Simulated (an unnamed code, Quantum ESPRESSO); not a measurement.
# BN (F-43m): a worked LO-TO splitting

Aim: work out the LO frequency and the static dielectric constant of BN (F-43m) from one linear-response run, then check them.

Program: Quantum ESPRESSO 7.5. Level of theory: DFT LDA, scalar-relativistic, plane waves, GBRV ultrasoft pseudopotentials. Results are calculated unless marked as measured.

### 1. Set-up

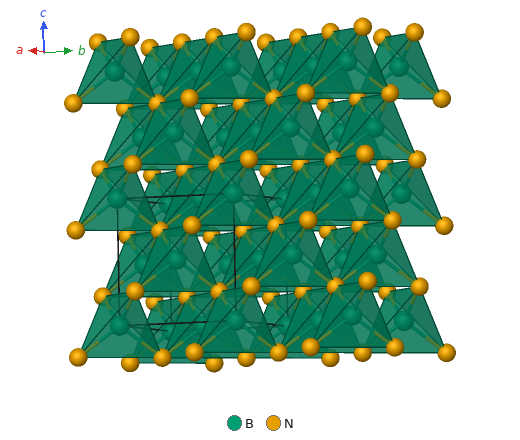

The starting structure, seen slightly off an axis (boron teal, nitrogen orange). 1×2×2 cells are drawn. This picture shows the conventional cell, with its axes. Some periodic images of atoms are drawn too.

As a file:

```
CELL_PARAMETERS angstrom
-1.79220 0.00000 1.79220
0.00000 1.79220 1.79220
-1.79220 1.79220 0.00000
ATOMIC_POSITIONS crystal
B 0.00000 0.00000 0.00000
N 0.75000 0.75000 0.75000
```

### 2. What the response run gave

A linear-response run on the relaxed cell, with the response to an electric field; only its zone-centre results are used. Cutoff 45 Ry, k mesh 12×12×12.

The log of the run:

```text
[banners, grids, parts of the stress and lines that vanish by symmetry left out]
Program PHONON v.7.5
     Reading xml data from directory:

[...]
Exchange-correlation= PZ
                           (   1   1   0   0   0   0   0)
[...]
kinetic-energy cut-off    =      45.0000  Ry
     charge density cut-off    =     270.0000  Ry
     convergence threshold     =      1.0E-18
[...]
Exchange-correlation= PZ
                           (   1   1   0   0   0   0   0)
[...]
q = (   0.0000000   0.0000000   0.0000000 )
     25 Sym.Ops. (with q -> -q+G )
     G cutoff =  313.7866  (   5817 G-vectors)     FFT grid: ( 25, 25, 25)
     G cutoff =  209.1911  (   3143 G-vectors)  smooth grid: ( 24, 24, 24)
     number of k points=    72
[...]
Mode symmetry, T_d (-43m)  point group:
[...]
Dielectric constant
[...]
End of electric fields calculation
          Dielectric constant in cartesian axis
          (       4.563980443       0.000000000       0.000000000 )
          (       0.000000000       4.563980443      -0.000000000 )
          (      -0.000000000      -0.000000000       4.563980443 )
          Effective charges (d Force / dE) in cartesian axis without acoustic sum rule applied (asr)
           atom    1  B     Mean Z*:        1.87757
      Ex  (        1.87757        0.00000        0.00000 )
      Ey  (        0.00000        1.87757        0.00000 )
      Ez  (        0.00000        0.00000        1.87757 )
           atom    2  N     Mean Z*:       -1.87995
      Ex  (       -1.87995       -0.00000        0.00000 )
      Ey  (       -0.00000       -1.87995        0.00000 )
      Ez  (        0.00000        0.00000       -1.87995 )
          Effective charges Sum: Mean:       -0.00239
[...]
Effective charges (d Force / dE) in cartesian axis with asr applied:
           atom    1  B     Mean Z*:        1.87876
[...]
atom    2  N     Mean Z*:       -1.87876
[...]
Representation #   1 modes #   1   2   3
[...]
End of self-consistent calculation
     Convergence has been achieved
     Representation #   2 modes #   4   5   6
[...]
End of self-consistent calculation
     Convergence has been achieved
[...]
Dielectric constant in cartesian axis
          (       4.563980443       0.000000000       0.000000000 )
          (       0.000000000       4.563980443      -0.000000000 )
          (      -0.000000000      -0.000000000       4.563980443 )
          Effective charges (d Force / dE) in cartesian axis without acoustic sum rule applied (asr)
           atom    1  B     Mean Z*:        1.87757
      Ex  (        1.87757        0.00000        0.00000 )
      Ey  (        0.00000        1.87757        0.00000 )
      Ez  (        0.00000        0.00000        1.87757 )
           atom    2  N     Mean Z*:       -1.87995
      Ex  (       -1.87995       -0.00000        0.00000 )
      Ey  (       -0.00000       -1.87995        0.00000 )
      Ez  (        0.00000        0.00000       -1.87995 )
          Effective charges Sum: Mean:       -0.00239
[...]
Effective charges (d Force / dE) in cartesian axis with asr applied:
           atom    1  B     Mean Z*:        1.87876
[...]
atom    2  N     Mean Z*:       -1.87876
[...]
q = (    0.000000000   0.000000000   0.000000000 )
[...]
freq (    1) =      -0.212530 [THz] =      -7.089243 [cm-1]
     freq (    2) =      -0.212530 [THz] =      -7.089243 [cm-1]
     freq (    3) =      -0.212530 [THz] =      -7.089243 [cm-1]
     freq (    4) =      32.023656 [THz] =    1068.194185 [cm-1]
     freq (    5) =      32.023656 [THz] =    1068.194185 [cm-1]
     freq (    6) =      32.023656 [THz] =    1068.194185 [cm-1]
[...]
Mode symmetry, T_d (-43m)  point group:
     freq (   1-   3) =         -7.1  [cm-1]   --> T_2  G_15 P_4   I+R
     freq (   4-   6) =       1068.2  [cm-1]   --> T_2  G_15 P_4   I+R

   JOB DONE.
```

| quantity | value |
| --- | --- |
| cell volume Ω (Å³) | 11.513 |
| mass of B (u) | 10.810 |
| mass of N (u) | 14.007 |
| Born charge of B, raw (e) | 1.878 |
| Born charge of N, raw (e) | -1.880 |
| ε∞ | 4.564 |
| ω(TO) after the sum rule (cm⁻¹) | 1068.2 |

### 3. The calculation

The charges must sum to zero over the cell; taking off their mean, -0.001 e, leaves Z* = 1.879 e on B. In the polar mode B moves against N, so the reduced mass is μ = 10.81 × 14.01 / 24.82 = 6.101 u.

A longitudinal wave builds up a field that adds to the restoring force: ω(LO)² = ω(TO)² + 4π Z*² / (μ Ω ε∞), in Hartree atomic units. With μ = 11122 electron masses and Ω = 77.69 bohr³ the second term is 1.1248e-05 Ha², or 541785 cm⁻² (1 Ha = 219474.6 cm⁻¹).

So ω(LO) = √(1141051 + 541785) = 1297.2 cm⁻¹, and by the Lyddane-Sachs-Teller relation ε₀ = ε∞ (ω(LO)/ω(TO))² = 6.73.

### 4. Check against the program

The analysis program adds the same non-analytic term to the full matrix, here for q along (1 0 0).

The log of the run:

```text
[banner, memory and clock lines left out]
Program DYNMAT v.7.5

     Reading Dynamical Matrix from file g.dyn
     ...Force constants read
     ...epsilon and Z* read

     Polarizability (A^3 units)
     multiply by 0.457040 for Clausius-Mossotti correction
         3.265235    0.000000   -0.000000
         0.000000    3.265235   -0.000000
         0.000000   -0.000000    3.265235

     IR activities are in (D/A)^2/amu units

# mode   [cm-1]    [THz]      IR
    1      0.00    0.0000    0.0000
    2      0.00    0.0000    0.0000
    3      0.00    0.0000    0.0000
    4   1068.20   32.0239   13.3472
    5   1068.20   32.0239   13.3472
    6   1297.24   38.8902   13.3472
```

ε₀ comes from the program's run without a direction of q.

| quantity | by hand | program |
| --- | --- | --- |
| ω(LO) (cm⁻¹) | 1297.2 | 1297.2 |
| ε₀ | 6.73 | 6.73 |

### 5. Summary of results

* TO mode: 1068 cm⁻¹
* LO mode: 1297 cm⁻¹
* static dielectric constant: 6.731

**Reading.** The LO mode of BN (F-43m) lies at 1297 cm⁻¹, 229 cm⁻¹ above the TO mode; the formula meets the program within 0.1 cm⁻¹, as it must for a cubic crystal with one polar mode. ω(LO)² − ω(TO)² goes with Z*²/ε∞: an error of 5 % in ε∞ would move the LO mode by 10.0 cm⁻¹, and semilocal functionals tend to overestimate ε∞. These are harmonic values at zero temperature, at the volume of this functional, for the structure held cubic; stability elsewhere in the zone is no part of this calculation.

Wall times in the study that this comes from, which may hold more runs than are used here (LDA, BN, 2 atoms, k-mesh 12×12×12, cutoff 45 Ry), on shared hosts:

| program | run | hardware | runs | wall time |
| --- | --- | --- | --- | --- |
| Quantum ESPRESSO's pw.x | SCF | 2 MPI ranks of Arm Neoverse N1 | 1 | 5.1 s |
| Quantum ESPRESSO's ph.x | phonons by linear response | 2 MPI ranks of Arm Neoverse N1 | 1 | 44 s |
| Quantum ESPRESSO's dynmat.x | zone-centre modes, IR and Raman | 1 thread of Arm Neoverse N1 | 2 | 0.47 to 0.48 s each |

Each time is that of one step. Some steps read the files of earlier runs, which need not all be listed here.

[Host names and launcher messages were left out of these logs when they were recorded.]

[Logs are printed without paths, hosts, clocks, repeated set-up lines and the standing remarks that a program may print on its own settings, such as how far it seeks lower states.]

[Hosts, paths, dates, database ids (printed as entryN), source tags and the programs' standing remarks are cut or masked in the printed files.]
